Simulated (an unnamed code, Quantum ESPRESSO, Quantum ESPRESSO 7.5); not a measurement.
# Al(111) under a row of overlayers

Wanted: work-function changes of Al(111) along a row of adsorbates.

Main program and level: Quantum ESPRESSO 7.5; plane-wave DFT, PBE, GBRV ultrasoft pseudopotentials (geometry by the unnamed code with PAW datasets; geometry under PBE).

The experiments to compare with:

“Properties of real metallic surfaces: Effects of density functional semilocality and van der Waals nonlocality” (2017, arxiv:1702.08515) quotes from earlier work for Al (clean (111) face): work function (clean (111) face) 4.32 eV.

This is a report of a sequence of runs, with most program output left out.

## Step 1: Set-up

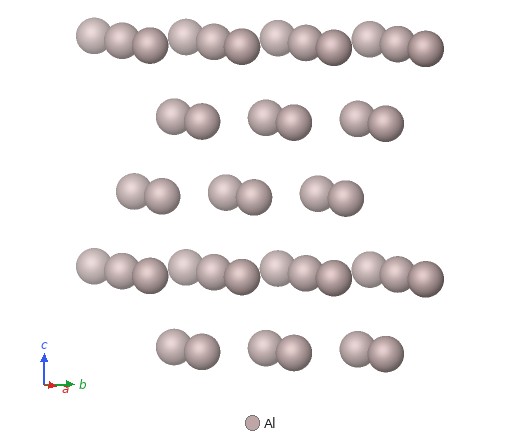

The starting structure, seen from the side, with the c axis up (aluminium light grey). 2×3×1 cells are drawn. Some periodic images of atoms are drawn too.

The cell holds 5 atoms: 5 Al. Its edges and angles: a = 2.864 Å, b = 2.864 Å, c = 25.353 Å, α = 90.0°, β = 90.0°, γ = 60.0°. It derives from Al. Vacuum lies along c.

This is the clean slab. Each overlayer is one atom a surface cell, set on the fcc site and held there by symmetry.

## Step 2: Geometry from the unnamed code, clean face

A relaxation in the unnamed code fixes the structure of this slab for the runs on it.

Input file input.yaml:

```yaml
crystal:
  lattice:
    - [2.8637824638, 0.0, 0.0]
    - [1.4318912319, 2.4801083646, 0.0]
    - [0.0, 0.0, 25.3530743609]
  atoms:
    - { symbol: Al, position: [0.6666666667, 0.6666666667, 0.315543586] }
    - { symbol: Al, position: [0.0, 0.0, 0.407771793] }
    - { symbol: Al, position: [0.3333333333, 0.3333333333, 0.5] }
    - { symbol: Al, position: [0.6666666667, 0.6666666667, 0.592228207] }
    - { symbol: Al, position: [0.0, 0.0, 0.684456414] }
kpoints:
  mp_grid: { grid: [12, 12, 1] }
hamiltonian:
  xc: pbe
scf:
  occupations: { method: fermi_dirac, width: 0.1 }
  convergence: { dr2_threshold: 1.0e-08 }
efield:
  axis: 3
  dipole_correction: true
  ramp_position: 0.97
  ramp_width: 0.04
relax:
  f_tol: 0.01
  constraints: [{ sites: [0, 1, 2] }]
output:
  write_potential: true
  write_density: true
  volumetric_format: npy
```

Run with:

```bash
> dft run input.yaml --threads 2 --pin off --max-ram 4096MiB --backend cpu --events-out ev --progress --plain --runs-dir out
```

Elapsed: 5.3 s, on 2 threads of Arm Neoverse V2, shared host; peak memory 0.35 GiB; 9.9 s of CPU time.

Step by step:

```csv
step,energy less that of the first step (eV),largest force component (eV/Å)
1,0.0000,0.0775
2,-0.0007,0.0241
3,-0.0007,0.0006
```

Forces are held to the 6 operations that the run works with; a distortion that breaks them can't arise in this run.

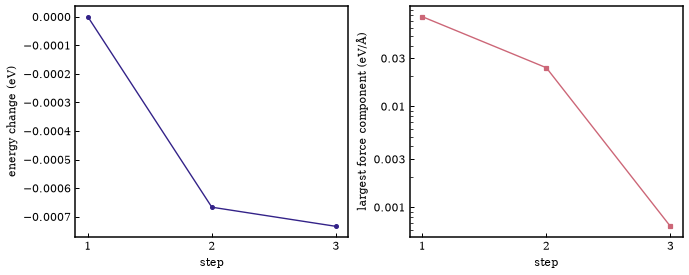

Energy and largest force along the relaxation.

The atoms that moved most (Å):

```csv
atom,dx,dy,dz,length
Al5,0.000,0.000,0.014,0.014
Al4,0.000,0.000,-0.008,0.008
```

 Held were the atoms numbered 1, 2 and 3; the forces quoted are those on the free ones.

Numbers from this step:

```
free energy                     : -2686.8254 eV
energy at zero smearing         : -2686.7907 eV
smearing term TS                : 0.06927 eV
Fermi energy                    : 1.466 eV
symmetry operations             : 6
work function of the upper face : 4.115 eV
work function of the lower face : 4.121 eV
dipole along the normal         : 2.10e-4 e·Å
```

## Step 3: Self-consistent run, clean face

The effective screening medium with bc1 puts vacuum on both sides and removes the images along the normal. The slab must sit about z = 0, symmetry is kept, and the .esm1 file holds the planar potential.

Level of this step: plane-wave DFT, PBE, GBRV ultrasoft pseudopotentials (Quantum ESPRESSO 7.5).

Input file clean.esm.in:

```
&control
  prefix = 'clean.esm'
  outdir = './out'
  pseudo_dir = './pseudo'
  calculation = 'scf'
  tprnfor = .true.
/
&system
  ibrav = 0
  nat = 5
  ntyp = 1
  ecutwfc = 40
  ecutrho = 200
  occupations = 'smearing'
  smearing = 'mv'
  degauss = 0.02
  assume_isolated = 'esm'
  esm_bc = 'bc1'
/
&electrons
  conv_thr = 1e-07
  mixing_beta = 0.4
  electron_maxstep = 120
  mixing_mode = 'local-TF'
/
ATOMIC_SPECIES
  Al  26.9815  al_pbe_v1.uspp.F.UPF
CELL_PARAMETERS angstrom
  2.86378246382125 0.00000000000000 0.00000000000000
  1.43189123191063 2.48010836458159 0.00000000000000
  0.00000000000000 0.00000000000000 25.35307436090000
ATOMIC_POSITIONS crystal
  Al  0.666666666667 0.666666666667 -0.184741999732
  Al  0.000000000000 0.000000000000 -0.092513792732
  Al  0.333333333333 0.333333333333 -0.000285585732
  Al  0.666666666667 0.666666666667 0.091613756870
  Al  0.000000000000 -0.000000000000 0.184741999732
K_POINTS automatic
  12 12 1 0 0 0
```

Run with:

```bash
> OMP_NUM_THREADS=1 mpirun -n 2 pw.x -nk 2 -in clean.esm.in > clean.esm.out
```

Read from the output:

* free energy: -455.6024 eV
* Fermi energy: -4.106 eV
* vacuum line at the lower end of the cell, over the Fermi level: 4.108 eV
* vacuum line at the upper end of the cell, over the Fermi level: 4.104 eV

The potential energy, planar mean oscillates, so the rows of the table below give means over windows of 2.35 Å about each position, cut where the curve ends. Its maxima inside the range that stand out by 2 % of the span (Å: eV): -3.5: -0.479, -1.2: -0.453, 1.2: -0.504, 3.5: -0.360. Its minima: -4.7: -14.2, -2.4: -14.2, 0.0: -14.2, 2.4: -14.2, 4.7: -14.2.

Electrostatic potential energy of an electron; zero at the Fermi level. The potential energy, planar mean by z; means over each step:

```csv
z (Å),"potential energy, planar mean (eV)"
-11.50,4.11
-9.15,4.11
-6.80,3.27
-4.46,-6.66
-2.11,-6.71
0.24,-6.73
2.59,-6.68
4.94,-6.21
7.29,3.85
9.64,4.10
11.99,4.10
```

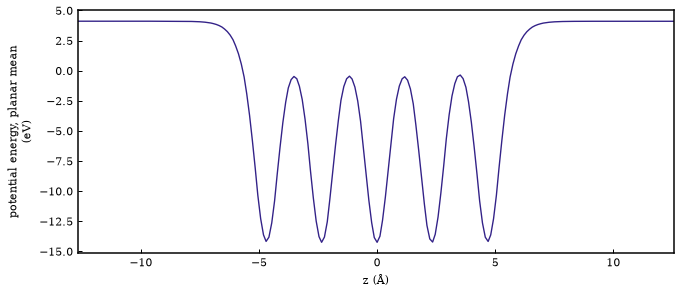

Potential energy, planar mean, plotted against z.

The vacuum levels are read from the outermost 0.7 Å of the cell on either side.

The run needed 30 iterations to bring the estimated error under 1e-07 Ry; the largest force on any atom, held or free, is 0.07 eV/Å.

Inside the slab this potential holds the local part of the pseudopotentials, which can be repulsive at the nuclei; only its value in the vacuum has a meaning of its own.

## Step 4: Projections on atomic orbitals, clean face

Projections on atomic orbitals tell which layers and orbitals hold the states near the zero of energy.

Input file clean.pdos.in:

```
&projwfc
  prefix = 'clean.esm'
  outdir = './out'
  filpdos = 'clean.pdos'
  Emin = -12.106
  Emax = -0.106
  DeltaE = 0.1
  ngauss = 0
  degauss = 0.01
/
```

Run with:

```bash
> OMP_NUM_THREADS=1 mpirun -n 2 projwfc.x -in clean.pdos.in > clean.pdos.out
```

Read from the output:

```
spilling of the projection : 0.016
```

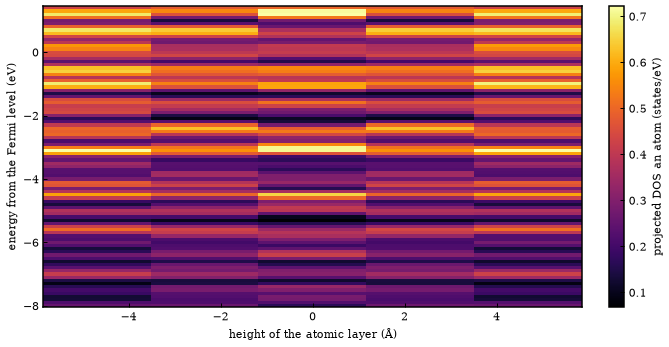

Projected DOS an atom over height of the atomic layer and energy from the Fermi level. Columns are the atomic layers from the bottom up.

The atomic orbitals miss 1.6 % of the occupied states; for empty states the projections can miss much more.

## Step 5: Relaxation with the unnamed code, N overlayer

Level of this step: plane-wave DFT, PBE, unnamed-code PAW (unnamed code).

System of this step: Al(111), 5 layers, one monolayer of N on fcc sites. The cell holds 6 atoms: 5 Al and 1 N. Its edges and angles: a = 2.864 Å, b = 2.864 Å, c = 28.353 Å, α = 90.0°, β = 90.0°, γ = 60.0°. It derives from Al. Vacuum lies along c.

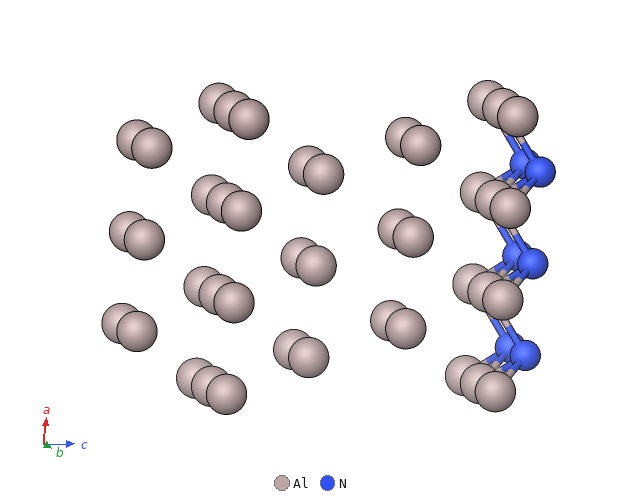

The cell of this step (aluminium light grey, nitrogen blue). Bonds to atoms that aren't drawn are left out. 3×2×1 cells are drawn. Some periodic images of atoms are drawn too.

input.yaml, the sections that differ from step 2:

```yaml
crystal:
  lattice:
    - [2.8637824638, 0.0, 0.0]
    - [1.4318912319, 2.4801083646, 0.0]
    - [0.0, 0.0, 28.3530743609]
  atoms:
    - { symbol: Al, position: [0.6666666667, 0.6666666667, 0.2927372141] }
    - { symbol: Al, position: [0.0, 0.0, 0.3752068807] }
    - { symbol: Al, position: [0.3333333333, 0.3333333333, 0.4576765474] }
    - { symbol: Al, position: [0.6666666667, 0.6666666667, 0.540146214] }
    - { symbol: Al, position: [0.0, 0.0, 0.6226158806] }
    - { symbol: "N", position: [0.3333333333, 0.3333333333, 0.6570402925] }
# kpoints, hamiltonian, scf, efield, relax, output: as in step 2
```

Run with:

```bash
> dft run input.yaml --threads 2 --pin off --max-ram 4096MiB --backend cpu --events-out ev --progress --plain --runs-dir out
```

Elapsed: 20 s, on 2 threads; peak memory 0.38 GiB; 39 s of CPU time.

Step by step:

```csv
step,energy less that of the first step (eV),largest force component (eV/Å)
1,0.0000,3.4662
2,-0.3677,2.8366
3,-1.0910,1.0453
4,-1.1835,0.3508
5,-1.2019,0.1054
6,-1.2039,0.0179
7,-1.2040,0.0018
8,-1.2040,0.0015
```

The atoms that moved most (Å):

```csv
atom,dx,dy,dz,length
Al5,0.000,0.000,0.738,0.738
```

The relaxed structure:

```xyz
6
Lattice="2.8638 0.0000 0.0000 1.4319 2.4801 0.0000 0.0000 0.0000 28.3531" Properties=species:S:1:pos:R:3
Al    2.8638    1.6534    8.3000
Al    0.0000    0.0000   10.6383
Al    1.4319    0.8267   12.9765
Al    2.8638    1.6534   15.3137
Al    0.0000    0.0000   18.3908
N     1.4319    0.8267   18.6291
```

The relaxation lowers the energy by 201 meV an atom. Held were the atoms numbered 1, 2 and 3; the forces quoted are those on the free ones.

Numbers from this step:

| Quantity | Value |
| --- | --- |
| free energy | -3071.5912 eV |
| energy at zero smearing | -3071.5599 eV |
| smearing term TS | 0.06252 eV |
| Fermi energy | 0.7680 eV |
| work function of the upper face | 5.354 eV |
| work function of the lower face | 4.007 eV |
| dipole along the normal | -0.05288 e·Å |

## Step 6: Self-consistent run, N overlayer

Level of this step: plane-wave DFT, PBE, GBRV ultrasoft pseudopotentials (Quantum ESPRESSO 7.5).

Input file N.esm.in:

```
&control
  prefix = 'N.esm'
  outdir = './out'
  pseudo_dir = './pseudo'
  calculation = 'scf'
  tprnfor = .true.
/
&system
  ibrav = 0
  nat = 6
  ntyp = 2
  ecutwfc = 40
  ecutrho = 200
  occupations = 'smearing'
  smearing = 'mv'
  degauss = 0.02
  assume_isolated = 'esm'
  esm_bc = 'bc1'
/
&electrons
  conv_thr = 1e-07
  mixing_beta = 0.4
  electron_maxstep = 120
  mixing_mode = 'local-TF'
/
ATOMIC_SPECIES
  Al  26.9815  al_pbe_v1.uspp.F.UPF
  N   14.0070  n_pbe_v1.2.uspp.F.UPF
CELL_PARAMETERS angstrom
  2.86378246382125 0.00000000000000 0.00000000000000
  1.43189123191063 2.48010836458159 0.00000000000000
  0.00000000000000 0.00000000000000 28.35307436090000
ATOMIC_POSITIONS crystal
  Al  0.666666666667 0.666666666667 -0.182151840716
  Al  0.000000000000 0.000000000000 -0.099682174116
  Al  0.333333333333 0.333333333333 -0.017212507416
  Al  0.666666666667 0.666666666667 0.065216560977
  Al  -0.000000000000 0.000000000000 0.173746545412
  N   0.333333333333 0.333333333333 0.182151840716
K_POINTS automatic
  12 12 1 0 0 0
```

Run with:

```bash
> OMP_NUM_THREADS=1 mpirun -n 2 pw.x -nk 2 -in N.esm.in > N.esm.out
```

Hardware: 2 MPI ranks.

This step gave:

| Quantity | Value |
| --- | --- |
| free energy | -730.3737 eV |
| Fermi energy | -4.673 eV |
| vacuum line at the lower end of the cell, over the Fermi level | 3.992 eV |
| vacuum line at the upper end of the cell, over the Fermi level | 5.355 eV |

The potential energy, planar mean oscillates, so the rows of the table below give means over windows of 2.34 Å about each position, cut where the curve ends. Its maxima inside the range that stand out by 2 % of the span (Å: eV): -4.0: -0.489, -1.6: -0.430, 0.7: -0.505, 3.4: 2.14. Its minima: -5.1: -14.1, -2.8: -14.2, -0.5: -14.2, 1.9: -14.1, 5.1: -21.4.

Electrostatic potential energy of an electron; zero at the Fermi level. Table of potential energy, planar mean by z; means over each step:

```csv
z (Å),"potential energy, planar mean (eV)"
-12.95,3.99
-10.61,3.99
-8.27,3.92
-5.93,-4.44
-3.59,-6.76
-1.25,-6.75
1.09,-6.73
3.43,-1.64
5.77,-5.37
8.11,5.33
10.45,5.35
12.79,5.35
```

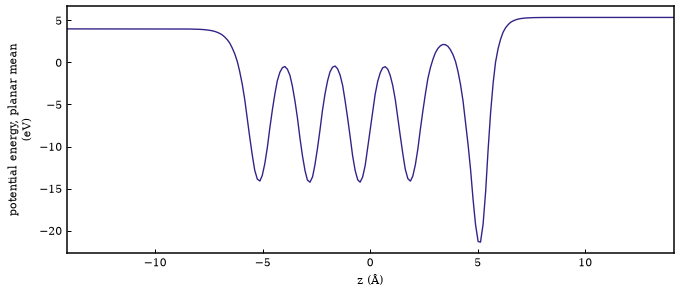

Potential energy, planar mean, plotted against z.

The covered face stands at 5.35 eV against 4.10 eV when clean.

Inside the slab this potential holds the local part of the pseudopotentials, which can be repulsive at the nuclei; only its value in the vacuum has a meaning of its own.

## Step 7: Projections on atomic orbitals, N overlayer

Input file N.pdos.in:

```
&projwfc
  prefix = 'N.esm'
  outdir = './out'
  filpdos = 'N.pdos'
  Emin = -12.674
  Emax = -0.673
  DeltaE = 0.1
  ngauss = 0
  degauss = 0.01
/
```

Run with:

```bash
> OMP_NUM_THREADS=1 mpirun -n 2 projwfc.x -in N.pdos.in > N.pdos.out
```

Read from the output:

* spilling of the projection: 0.0134

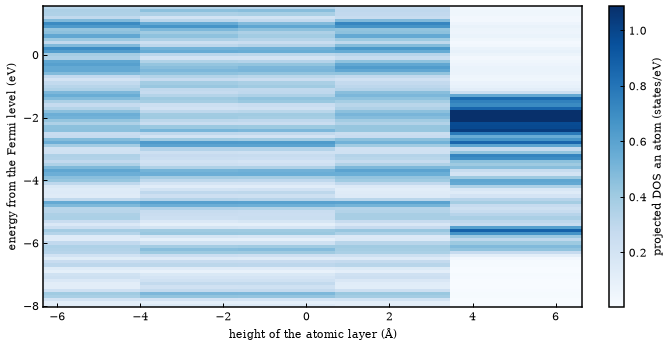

Projected DOS an atom over height of the atomic layer and energy from the Fermi level. Columns are the atomic layers from the bottom up.

The atomic orbitals miss 1.3 % of the occupied states; for empty states the projections can miss much more.

## Step 8: Geometry from the unnamed code, P overlayer

Level of this step: plane-wave DFT, PBE, unnamed-code PAW (unnamed code).

System of this step: Al(111), 5 layers, one monolayer of P on fcc sites. The cell holds 6 atoms: 5 Al and 1 P. Cell: a = 2.864 Å, b = 2.864 Å, c = 28.353 Å, α = 90.0°, β = 90.0°, γ = 60.0°. It derives from Al. Vacuum lies along c.

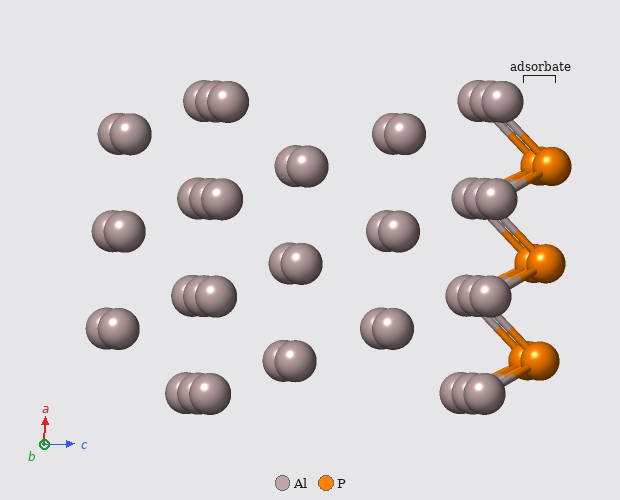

The cell of this step (aluminium light grey, phosphorus orange). Bonds to atoms that aren't drawn are left out. 3×2×1 cells are drawn. Some periodic images of atoms are drawn too.

input.yaml is the input of step 5 with these lines changed:

```diff
@@ -11,3 +11,3 @@
     - { symbol: Al, position: [0.0, 0.0, 0.6226158806] }
-    - { symbol: "N", position: [0.3333333333, 0.3333333333, 0.6570402925] }
+    - { symbol: P, position: [0.3333333333, 0.3333333333, 0.6779862563] }
 kpoints:
```

Run with:

```bash
> dft run input.yaml --threads 2 --pin off --max-ram 4096MiB --backend cpu --events-out ev --progress --plain --runs-dir out
```

Wall time 13 s (2 threads); peak memory 0.39 GiB.

The steps of the relaxation:

```csv
step,energy less that of the first step (eV),largest force component (eV/Å)
1,0.0000,2.8681
2,-0.2673,1.5658
3,-0.4392,0.3901
4,-0.4497,0.1840
5,-0.4524,0.0038
```

Forces are held to the 6 operations that the run works with; a distortion that breaks them can't arise in this run.

The atoms that moved most (Å):

```csv
atom,dx,dy,dz,length
P6,0.000,0.000,0.309,0.309
Al5,0.000,0.000,-0.078,0.078
Al4,0.000,0.000,-0.010,0.010
```

Final coordinates:

```xyz
6
Lattice="2.8638 0.0000 0.0000 1.4319 2.4801 0.0000 0.0000 0.0000 28.3531" Properties=species:S:1:pos:R:3
Al    2.8638    1.6534    8.3000
Al    0.0000    0.0000   10.6383
Al    1.4319    0.8267   12.9765
Al    2.8638    1.6534   15.3050
Al    0.0000    0.0000   17.5747
P     1.4319    0.8267   19.5323
```

The relaxation lowers the energy by 75 meV an atom. Held were the atoms numbered 1, 2 and 3; the forces quoted are those on the free ones.

Read from the output:

| Quantity | Value |
| --- | --- |
| free energy | -3442.3257 eV |
| energy at zero smearing | -3442.2845 eV |
| smearing term TS | 0.08233 eV |
| Fermi energy | 1.750 eV |
| work function of the upper face | 4.793 eV |
| work function of the lower face | 4.064 eV |
| dipole along the normal | -0.02860 e·Å |

## Step 9: SCF with pw.x, P overlayer

Level of this step: plane-wave DFT, PBE, GBRV ultrasoft pseudopotentials (Quantum ESPRESSO 7.5).

Input file P.esm.in:

```
&control
  prefix = 'P.esm'
  outdir = './out'
  pseudo_dir = './pseudo'
  calculation = 'scf'
  tprnfor = .true.
/
&system
  ibrav = 0
  nat = 6
  ntyp = 2
  ecutwfc = 40
  ecutrho = 200
  occupations = 'smearing'
  smearing = 'mv'
  degauss = 0.02
  assume_isolated = 'esm'
  esm_bc = 'bc1'
/
&electrons
  conv_thr = 1e-07
  mixing_beta = 0.4
  electron_maxstep = 120
  mixing_mode = 'local-TF'
/
ATOMIC_SPECIES
  Al  26.9815  al_pbe_v1.uspp.F.UPF
  P   30.9738  p_pbe_v1.5.uspp.F.UPF
CELL_PARAMETERS angstrom
  2.86378246382125 0.00000000000000 0.00000000000000
  1.43189123191063 2.48010836458159 0.00000000000000
  0.00000000000000 0.00000000000000 28.35307436090000
ATOMIC_POSITIONS crystal
  Al  0.666666666667 0.666666666667 -0.198079306236
  Al  0.000000000000 0.000000000000 -0.115609639636
  Al  0.333333333333 0.333333333333 -0.033139972936
  Al  0.666666666667 0.666666666667 0.048983509529
  Al  0.000000000000 -0.000000000000 0.129034805001
  P   0.333333333333 0.333333333333 0.198079306236
K_POINTS automatic
  12 12 1 0 0 0
```

Run with:

```bash
> OMP_NUM_THREADS=1 mpirun -n 2 pw.x -nk 2 -in P.esm.in > P.esm.out
```

This step gave:

| Item | Value |
| --- | --- |
| free energy | -666.5237 eV |
| Fermi energy | -4.425 eV |
| vacuum line at the lower end of the cell, over the Fermi level | 4.063 eV |
| vacuum line at the upper end of the cell, over the Fermi level | 4.786 eV |

The potential energy, planar mean oscillates, so the rows of the table below give means over windows of 2.33 Å about each position, cut where the curve ends. Its maxima inside the range that stand out by 2 % of the span (Å: eV): -4.4: -0.412, -2.1: -0.377, 0.2: -0.464, 2.6: -0.802, 4.7: -2.55. Its minima: -5.6: -14.1, -3.3: -14.2, -0.9: -14.1, 1.4: -14.2, 3.6: -14.4, 5.6: -18.3.

Electrostatic potential energy of an electron; zero at the Fermi level. Potential energy, planar mean against z; means over each step:

```csv
z (Å),"potential energy, planar mean (eV)"
-12.95,4.06
-10.62,4.06
-8.29,3.86
-5.96,-6.02
-3.63,-6.70
-1.30,-6.68
1.03,-6.74
3.36,-7.08
5.69,-7.63
8.02,4.55
10.35,4.79
12.68,4.79
```

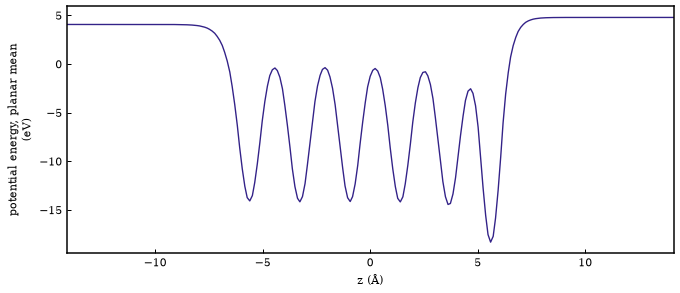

Potential energy, planar mean against z.

The covered face stands at 4.79 eV against 4.10 eV when clean.

Inside the slab this potential holds the local part of the pseudopotentials, which can be repulsive at the nuclei; only its value in the vacuum has a meaning of its own.

## Step 10: Projected density of states, P overlayer

Input file P.pdos.in:

```
&projwfc
  prefix = 'P.esm'
  outdir = './out'
  filpdos = 'P.pdos'
  Emin = -12.425
  Emax = -0.425
  DeltaE = 0.1
  ngauss = 0
  degauss = 0.01
/
```

Run with:

```bash
> OMP_NUM_THREADS=1 mpirun -n 2 projwfc.x -in P.pdos.in > P.pdos.out
```

Read from the output:

```
spilling of the projection : 0.0164
```

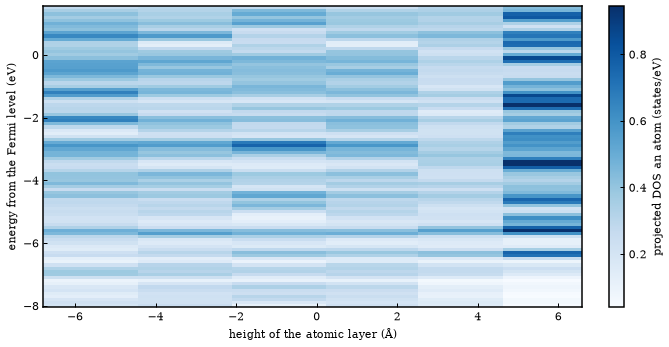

Projected DOS an atom over height of the atomic layer and energy from the Fermi level. Columns are the atomic layers from the bottom up.

The atomic orbitals miss 1.6 % of the occupied states; for empty states the projections can miss much more.

[end of part 1 of 2]

[Logs are printed without paths, hosts, clocks, repeated set-up lines and the standing remarks that a program may print on its own settings, such as how far it seeks lower states.]

[Hosts, paths, dates, database ids (printed as entryN), source tags and the programs' standing remarks are cut or masked in the printed files.]

[Maps of the electrostatic potential energy from the unnamed code leave out the sawtooth potential of an applied field or a dipole correction, so their vacuum need not be flat; planar profiles and work functions include it.]
